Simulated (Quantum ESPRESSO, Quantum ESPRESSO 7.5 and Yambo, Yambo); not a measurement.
**A GW chain in Yambo: ZrS2 (P-3m1)**

Aim: the G0W0 gap of ZrS2 (P-3m1) on PBE, step by step.

Calculated with Quantum ESPRESSO 7.5 and Yambo 5.3.0; PBE and many-body steps on it, plane waves.

**Experimental background.**

- Gap 1.68 eV: fundamental indirect gap, quoted from earlier experiment; bulk crystal (quoted in “Stress-Tuned Optical Transitions in Layered 1T-MX2 (M= Hf, Zr, Sn; X= S, Se) Crystals”, 2022, arxiv:2210.12074).

## Step 1: Starting point

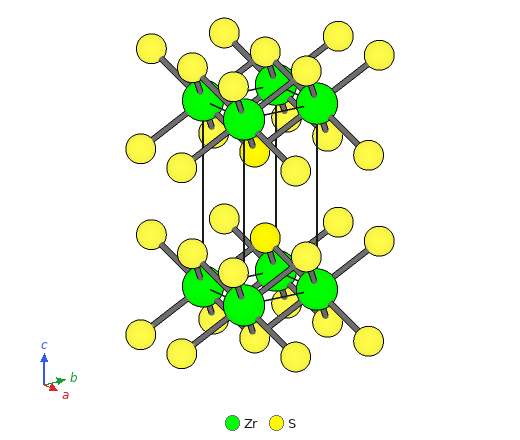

Start, viewed slightly off an axis; zirconium green, sulfur yellow. Some periodic images of atoms are drawn too.

The cell and positions are those that the Materials Project relaxed with its own functionals (PBE, PBE+U or r2SCAN), kept fixed.

## Step 2: Ground state

This step: Quantum ESPRESSO 7.5; DFT, PBE, plane waves, norm-conserving pseudopotentials.

The ground-state density comes first.

pw.in

```
&control
  calculation = 'scf'
  prefix = 'x'
  outdir = 'o'
  pseudo_dir = 'pseudo'
/
&system
  ibrav = 0
  nat = 3
  ntyp = 2
  ecutwfc = 58.0
  nbnd = 17
  force_symmorphic = .true.
/
&electrons
  conv_thr = 1e-10
  electron_maxstep = 80
  mixing_beta = 0.5
/
ATOMIC_SPECIES
  Zr 91.224 Zr.upf
  S 32.06 S.upf
CELL_PARAMETERS angstrom
  3.6913825498 0.0000000000 0.0000000000
  -1.8456912749 3.1968310632 0.0000000000
  0.0000000000 0.0000000000 6.0410770100
ATOMIC_POSITIONS crystal
  Zr 0.0000000000 0.0000000000 0.0000000000
  S 0.6666666667 0.3333333333 0.7620900300
  S 0.3333333333 0.6666666667 0.2379099700
K_POINTS automatic
  6 6 4 0 0 0
```

Launch:

```
> OMP_NUM_THREADS=1 mpirun -n 4 pw.x -nk 4 -in pw.in > pw.out
```

What it wrote:

```text
Program PWSCF v.7.5 starts

     This program is part of the open-source Quantum ESPRESSO suite
     for quantum simulation of materials; please cite
         "P. Giannozzi et al., J. Phys.:Condens. Matter 21 395502 (2009);
         "P. Giannozzi et al., J. Phys.:Condens. Matter 29 465901 (2017);
         "P. Giannozzi et al., J. Chem. Phys. 152 154105 (2020);
     in publications or presentations arising from this work. More details at
     Message from routine setup:
     using ibrav=0 with symmetry is DISCOURAGED, use correct ibrav instead

     G-vector sticks info

     bravais-lattice index     =            0
     lattice parameter (alat)  =       6.9757  a.u.
     unit-cell volume          =     481.0827 (a.u.)^3
     number of atoms/cell      =            3
     number of atomic types    =            2
     number of electrons       =        24.00
     number of Kohn-Sham states=           17
     kinetic-energy cutoff     =      58.0000  Ry
     charge density cutoff     =     232.0000  Ry
     scf convergence threshold =      1.0E-10
     mixing beta               =       0.5000
     number of iterations used =            8  plain     mixing
     Exchange-correlation= PBE
                           (   1   4   3   4   0   0   0)

     celldm(1)=   6.975702  celldm(2)=   0.000000  celldm(3)=   0.000000
     celldm(4)=   0.000000  celldm(5)=   0.000000  celldm(6)=   0.000000

     crystal axes: (cart. coord. in units of alat)
               a(1) = (   1.000000   0.000000   0.000000 )
               a(2) = (  -0.500000   0.866025   0.000000 )
               a(3) = (   0.000000   0.000000   1.636535 )

     reciprocal axes: (cart. coord. in units 2 pi/alat)
               b(1) = (  1.000000  0.577350 -0.000000 )
               b(2) = (  0.000000  1.154701  0.000000 )
               b(3) = (  0.000000 -0.000000  0.611047 )
     Pseudo is Norm-conserving + core correction, Zval = 12.0
     Generated using ONCVPSP code by D. R. Hamann
     Using radial grid of 1622 points,  6 beta functions with:
     Pseudo is Norm-conserving + core correction, Zval =  6.0
     Generated using ONCVPSP code by D. R. Hamann
     Using radial grid of 1146 points,  6 beta functions with:
     Zr               12.00    91.22400     Zr( 1.00)
     S                 6.00    32.06000     S ( 1.00)

     12 Sym. Ops., with inversion, found

   Cartesian axes

     site n.     atom                  positions (alat units)
         1        Zr     tau(   1) = (   0.0000000   0.0000000   0.0000000  )
         2        S      tau(   2) = (   0.5000000   0.2886751   1.2471871  )
         3        S      tau(   3) = (  -0.0000000   0.5773503   0.3893480  )

     number of k points=    24
                       cart. coord. in units 2pi/alat
        k(    1) = (   0.0000000   0.0000000   0.0000000), wk =   0.0138889
        k(    2) = (   0.0000000   0.0000000   0.1527618), wk =   0.0277778
        k(    3) = (   0.0000000   0.0000000  -0.3055235), wk =   0.0138889
        k(    4) = (   0.0000000   0.1924501   0.0000000), wk =   0.0833333
        k(    5) = (   0.0000000   0.1924501   0.1527618), wk =   0.0833333
        k(    6) = (   0.0000000   0.1924501  -0.3055235), wk =   0.0833333
        k(    7) = (   0.0000000   0.3849002   0.0000000), wk =   0.0833333
        k(    8) = (   0.0000000   0.3849002   0.1527618), wk =   0.0833333
        k(    9) = (   0.0000000   0.3849002  -0.3055235), wk =   0.0833333
        k(   10) = (   0.0000000  -0.5773503   0.0000000), wk =   0.0416667
     [... 12 further rows ...]
        k(   23) = (   0.0000000   0.3849002  -0.1527618), wk =   0.0833333
        k(   24) = (  -0.1666667   0.4811252  -0.1527618), wk =   0.1666667

     Dense  grid:    28651 G-vectors     FFT dimensions: (  36,  36,  60)

     Initial potential from superposition of free atoms

     starting charge      23.9976, renormalised to      24.0000
     Starting wfcs are   18 randomized atomic wfcs

     per-process dynamical memory:    28.0 Mb

     Self-consistent Calculation

     iteration #  1     ecut=    58.00 Ry     beta= 0.50

     Threshold (ethr) on eigenvalues was too large:
     Diagonalizing with lowered threshold

     total energy              =    -145.67525709 Ry
     estimated scf accuracy    <       0.20901673 Ry

     iteration #  2     ecut=    58.00 Ry     beta= 0.50

     total energy              =    -145.70442290 Ry
     estimated scf accuracy    <       0.09304371 Ry

     iteration #  3     ecut=    58.00 Ry     beta= 0.50

     total energy              =    -145.72834994 Ry
     estimated scf accuracy    <       0.01932147 Ry

     iteration #  4     ecut=    58.00 Ry     beta= 0.50

     total energy              =    -145.73063866 Ry
     estimated scf accuracy    <       0.00108359 Ry

     iteration #  5     ecut=    58.00 Ry     beta= 0.50

     total energy              =    -145.73077656 Ry
     estimated scf accuracy    <       0.00033441 Ry

     iteration #  6     ecut=    58.00 Ry     beta= 0.50

     total energy              =    -145.73081999 Ry
     estimated scf accuracy    <       0.00000647 Ry

     iteration #  7     ecut=    58.00 Ry     beta= 0.50

     total energy              =    -145.73082376 Ry
     estimated scf accuracy    <       0.00000258 Ry

     iteration #  8     ecut=    58.00 Ry     beta= 0.50

     total energy              =    -145.73082390 Ry
     estimated scf accuracy    <       0.00000053 Ry

     iteration #  9     ecut=    58.00 Ry     beta= 0.50

     total energy              =    -145.73082399 Ry
     estimated scf accuracy    <       0.00000001 Ry

     iteration # 10     ecut=    58.00 Ry     beta= 0.50

     total energy              =    -145.73082399 Ry
     estimated scf accuracy    <          5.0E-09 Ry

     iteration # 11     ecut=    58.00 Ry     beta= 0.50

     total energy              =    -145.73082399 Ry
     estimated scf accuracy    <          3.1E-10 Ry

     iteration # 12     ecut=    58.00 Ry     beta= 0.50

     total energy              =    -145.73082399 Ry
     estimated scf accuracy    <          1.6E-10 Ry

     iteration # 13     ecut=    58.00 Ry     beta= 0.50

     End of self-consistent calculation

          k = 0.0000 0.0000 0.0000 (  3633 PWs)   bands (ev):

   -42.5191 -20.5768 -20.4289 -20.4289  -6.0855  -4.6907   2.2840   3.7141
     3.7141   6.3994   6.3994   6.4410   8.0688   8.0688   8.9109  11.4832
    11.4833

          k = 0.0000 0.0000 0.1528 (  3598 PWs)   bands (ev):

   -42.5191 -20.5769 -20.4288 -20.4288  -6.0028  -4.8235   2.6438   3.7276
     3.7276   5.7143   6.3504   6.3504   8.0561   8.0561   9.1164  11.6219
    11.6219

          k = 0.0000 0.0000-0.3055 (  3616 PWs)   bands (ev):

   -42.5191 -20.5773 -20.4288 -20.4288  -5.8994  -4.9753   3.1707   3.7414
     3.7414   4.9202   6.3023   6.3023   8.0432   8.0432   9.2256  11.7687
    11.7687

          k = 0.0000 0.1925 0.0000 (  3585 PWs)   bands (ev):

     [... further k-points ...]

     highest occupied, lowest unoccupied level (ev):     6.4410    7.5104

!    total energy              =    -145.73082399 Ry
     estimated scf accuracy    <          7.3E-13 Ry

     The total energy is the sum of the following terms:
     one-electron contribution =     -55.21019482 Ry
     hartree contribution      =      35.42546201 Ry
     xc contribution           =     -32.72898944 Ry
     ewald contribution        =     -93.21710175 Ry

     convergence has been achieved in  13 iterations

     XML data file, charge density, pseudopotentials, collected wavefunctions

=------------------------------------------------------------------------------=
   JOB DONE.
=------------------------------------------------------------------------------=
```

It took 9.2 s on 4 MPI ranks of Arm Neoverse V1, shared host; peak memory 0.27 GiB.

Numbers from this step:

```yaml
total_energy: -1982.7689 eV
gap: 1.069 eV
k_of_the_valence_top: 0, 0, 0
k_of_the_conduction_bottom: 0, -0.5, -0.5
least_direct_gap: 1.628 eV
```

The gap is indirect, with the least direct gap 0.56 eV higher.

## Step 3: Bands along the symmetry lines

The cheap functional maps the bands first; the places of the edges decide which points the dearer methods must see.

pw.in

```
&control
  calculation = 'bands'
  prefix = 'x'
  outdir = 'o'
  pseudo_dir = 'pseudo'
/
&system
  ibrav = 0
  nat = 3
  ntyp = 2
  ecutwfc = 58.0
  nbnd = 18
  force_symmorphic = .true.
/
&electrons
  conv_thr = 1e-9
  electron_maxstep = 80
  diago_full_acc = .true.
  diago_thr_init = 5e-6
/
ATOMIC_SPECIES
  Zr 91.224 Zr.upf
  S 32.06 S.upf
CELL_PARAMETERS angstrom
  3.6913825498 0.0000000000 0.0000000000
  -1.8456912749 3.1968310632 0.0000000000
  0.0000000000 0.0000000000 6.0410770100
ATOMIC_POSITIONS crystal
  Zr 0.0000000000 0.0000000000 0.0000000000
  S 0.6666666667 0.3333333333 0.7620900300
  S 0.3333333333 0.6666666667 0.2379099700
K_POINTS crystal
  75
  0.00000000 0.00000000 0.00000000 1
  0.06250000 0.00000000 0.00000000 1
  0.12500000 0.00000000 0.00000000 1
  0.18750000 0.00000000 0.00000000 1
  0.25000000 0.00000000 0.00000000 1
  0.31250000 0.00000000 0.00000000 1
  0.37500000 0.00000000 0.00000000 1
  0.43750000 0.00000000 0.00000000 1
  0.50000000 0.00000000 0.00000000 1
  0.47916667 0.04166667 0.00000000 1
  0.45833333 0.08333333 0.00000000 1
  0.43750000 0.12500000 0.00000000 1
  0.41666666 0.16666666 0.00000000 1
  0.39583333 0.20833333 0.00000000 1
  0.37500000 0.25000000 0.00000000 1
  0.35416666 0.29166666 0.00000000 1
  0.33333333 0.33333333 0.00000000 1
  0.29166666 0.29166666 0.00000000 1
  0.25000000 0.25000000 0.00000000 1
  0.20833333 0.20833333 0.00000000 1
  0.16666666 0.16666666 0.00000000 1
  0.12500000 0.12500000 0.00000000 1
  0.08333333 0.08333333 0.00000000 1
  0.04166667 0.04166667 0.00000000 1
  0.00000000 0.00000000 0.00000000 1
  0.00000000 0.00000000 0.06250000 1
  0.00000000 0.00000000 0.12500000 1
  0.00000000 0.00000000 0.18750000 1
  0.00000000 0.00000000 0.25000000 1
  0.00000000 0.00000000 0.31250000 1
  0.00000000 0.00000000 0.37500000 1
  0.00000000 0.00000000 0.43750000 1
  0.00000000 0.00000000 0.50000000 1
  0.06250000 0.00000000 0.50000000 1
  0.12500000 0.00000000 0.50000000 1
  0.18750000 0.00000000 0.50000000 1
  0.25000000 0.00000000 0.50000000 1
  0.31250000 0.00000000 0.50000000 1
  0.37500000 0.00000000 0.50000000 1
  0.43750000 0.00000000 0.50000000 1
  0.50000000 0.00000000 0.50000000 1
  0.47916667 0.04166667 0.50000000 1
  0.45833333 0.08333333 0.50000000 1
  0.43750000 0.12500000 0.50000000 1
  0.41666666 0.16666666 0.50000000 1
  0.39583333 0.20833333 0.50000000 1
  0.37500000 0.25000000 0.50000000 1
  0.35416666 0.29166666 0.50000000 1
  0.33333333 0.33333333 0.50000000 1
  0.29166666 0.29166666 0.50000000 1
  0.25000000 0.25000000 0.50000000 1
  0.20833333 0.20833333 0.50000000 1
  0.16666666 0.16666666 0.50000000 1
  0.12500000 0.12500000 0.50000000 1
  0.08333333 0.08333333 0.50000000 1
  0.04166667 0.04166667 0.50000000 1
  0.00000000 0.00000000 0.50000000 1
  0.50000000 0.00000000 0.50000000 1
  0.50000000 0.00000000 0.43750000 1
  0.50000000 0.00000000 0.37500000 1
  0.50000000 0.00000000 0.31250000 1
  0.50000000 0.00000000 0.25000000 1
  0.50000000 0.00000000 0.18750000 1
  0.50000000 0.00000000 0.12500000 1
  0.50000000 0.00000000 0.06250000 1
  0.50000000 -0.00000000 0.00000000 1
  0.33333333 0.33333333 0.50000000 1
  0.33333333 0.33333333 0.43750000 1
  0.33333333 0.33333333 0.37500000 1
  0.33333333 0.33333333 0.31250000 1
  0.33333333 0.33333333 0.25000000 1
  0.33333333 0.33333333 0.18750000 1
  0.33333333 0.33333333 0.12500000 1
  0.33333333 0.33333333 0.06250000 1
  0.33333333 0.33333333 0.00000000 1
```

What it wrote:

```text
[banner, memory and clock lines left out]
Program PWSCF v.7.5 starts

     Atomic positions and unit cell read from directory:
     o/x.save/

     Message from routine setup:
     using ibrav=0 with symmetry is DISCOURAGED, use correct ibrav instead

     G-vector sticks info

     bravais-lattice index     =            0
     lattice parameter (alat)  =       6.9757  a.u.
     unit-cell volume          =     481.0827 (a.u.)^3
     number of atoms/cell      =            3
     number of atomic types    =            2
     number of electrons       =        24.00
     number of Kohn-Sham states=           18
     kinetic-energy cutoff     =      58.0000  Ry
     charge density cutoff     =     232.0000  Ry
     Exchange-correlation= PBE
                           (   1   4   3   4   0   0   0)

     celldm(1)=   6.975702  celldm(2)=   0.000000  celldm(3)=   0.000000
     celldm(4)=   0.000000  celldm(5)=   0.000000  celldm(6)=   0.000000

     crystal axes: (cart. coord. in units of alat)
               a(1) = (   1.000000   0.000000   0.000000 )
               a(2) = (  -0.500000   0.866025   0.000000 )
               a(3) = (   0.000000   0.000000   1.636535 )

     reciprocal axes: (cart. coord. in units 2 pi/alat)
               b(1) = (  1.000000  0.577350 -0.000000 )
               b(2) = (  0.000000  1.154701  0.000000 )
               b(3) = (  0.000000 -0.000000  0.611047 )
     Pseudo is Norm-conserving + core correction, Zval = 12.0
     Generated using ONCVPSP code by D. R. Hamann
     Using radial grid of 1622 points,  6 beta functions with:
     Pseudo is Norm-conserving + core correction, Zval =  6.0
     Generated using ONCVPSP code by D. R. Hamann
     Using radial grid of 1146 points,  6 beta functions with:
     Zr               12.00    91.22400     Zr( 1.00)
     S                 6.00    32.06000     S ( 1.00)

     12 Sym. Ops., with inversion, found

   Cartesian axes

     site n.     atom                  positions (alat units)
         1        Zr     tau(   1) = (   0.0000000   0.0000000   0.0000000  )
         2        S      tau(   2) = (   0.5000000   0.2886751   1.2471871  )
         3        S      tau(   3) = (  -0.0000000   0.5773503   0.3893480  )

     number of k points=    75
                       cart. coord. in units 2pi/alat
        k(    1) = (   0.0000000   0.0000000   0.0000000), wk =   0.0266667
        k(    2) = (   0.0625000   0.0360844   0.0000000), wk =   0.0266667
        k(    3) = (   0.1250000   0.0721688   0.0000000), wk =   0.0266667
[...]
[... 63 further rows ...]
        k(   74) = (   0.3333333   0.5773503   0.0381904), wk =   0.0266667
        k(   75) = (   0.3333333   0.5773503   0.0000000), wk =   0.0266667

     Dense  grid:    28651 G-vectors     FFT dimensions: (  36,  36,  60)

     The potential is recalculated from file :
     o/x.save/charge-density

     Starting wfcs are   18 randomized atomic wfcs

     Band Structure Calculation

     End of band structure calculation

          k = 0.0000 0.0000 0.0000 (  3633 PWs)   bands (ev):

   -42.5191 -20.5768 -20.4289 -20.4289  -6.0855  -4.6907   2.2840   3.7141
     3.7141   6.3994   6.3994   6.4410   8.0688   8.0688   8.9109  11.4832
    11.4832  12.2539

          k = 0.0625 0.0361 0.0000 (  3615 PWs)   bands (ev):

   -42.5184 -20.5747 -20.4383 -20.4309  -6.0457  -4.7010   2.3372   3.6700
[...]
11.4636  12.4344

          k = 0.1250 0.0722 0.0000 (  3585 PWs)   bands (ev):

[...]
11.4327  12.9104

[...]
k = 0.3333 0.5774 0.0382 (  3576 PWs)   bands (ev):

[...]
11.4981  14.3450

          k = 0.3333 0.5774 0.0000 (  3576 PWs)   bands (ev):

   -42.4995 -20.5972 -20.5972 -20.5164  -4.8498  -4.8498   3.1773   3.2247
     3.2247   4.5111   4.5111   5.0699   8.6787   9.6648   9.6648  11.4796
    11.4796  14.3281

     XML data file, pseudopotentials, collected wavefunctions
```

It took 8.6 s on 4 MPI ranks; peak memory 0.23 GiB; 34 s of CPU time.

This step gave:

```yaml
gap: 1.023 eV
k_of_the_valence_top: 0.125, 0, 0
k_of_the_conduction_bottom: 0.5, 0, 0.5
least_direct_gap: 1.628 eV
```

The gap is 1.023 eV, −0.046 eV from the run before at this level.

The electronic bands at the labelled points (eV, zero at the top of the highest filled band):

| point | band 9 | band 10 | band 11 | band 12 | band 13 | band 14 | band 15 | band 16 |
| --- | --- | --- | --- | --- | --- | --- | --- | --- |
| Γ | -2.77 | -0.09 | -0.09 | -0.05 | 1.58 | 1.58 | 2.42 | 5.00 |
| M | -2.45 | -2.35 | -1.65 | -1.17 | 1.19 | 3.23 | 3.49 | 5.67 |
| K | -3.26 | -1.98 | -1.98 | -1.42 | 2.19 | 3.18 | 3.18 | 4.99 |
| Γ | -2.77 | -0.09 | -0.09 | -0.05 | 1.58 | 1.58 | 2.42 | 5.00 |
| A | -2.75 | -1.57 | -0.18 | -0.18 | 1.56 | 1.56 | 2.74 | 5.28 |
| L | -2.56 | -2.20 | -0.97 | -0.79 | 1.02 | 3.23 | 3.49 | 5.29 |
| H | -3.04 | -1.85 | -1.75 | -1.75 | 2.29 | 2.93 | 2.93 | 5.50 |
| A | -2.75 | -1.57 | -0.18 | -0.18 | 1.56 | 1.56 | 2.74 | 5.28 |
| jump to L | -2.56 | -2.20 | -0.97 | -0.79 | 1.02 | 3.23 | 3.49 | 5.29 |
| M | -2.45 | -2.35 | -1.65 | -1.17 | 1.19 | 3.23 | 3.49 | 5.67 |
| jump to H | -3.04 | -1.85 | -1.75 | -1.75 | 2.29 | 2.93 | 2.93 | 5.50 |
| K | -3.26 | -1.98 | -1.98 | -1.42 | 2.19 | 3.18 | 3.18 | 4.99 |

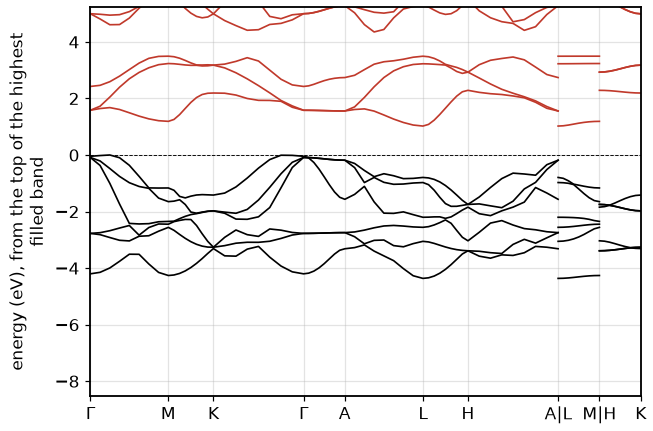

Electronic bands along the path; lines of filled and empty bands in two colours.

(Continued in part 2 of 3.)

[Paths, hosts, dates, memory and timing lines, banners, echoed tables and standing remarks are left out of the program output.]

[Logs are printed without paths, hosts, clocks, repeated set-up lines and the standing remarks that a program may print on its own settings, such as how far it seeks lower states.]

[Runs of the session that timed out or met a known fault of the program may be left out.]

[Hosts, paths, dates, database ids (printed as entryN), source tags and the programs' standing remarks are cut or masked in the printed files.]
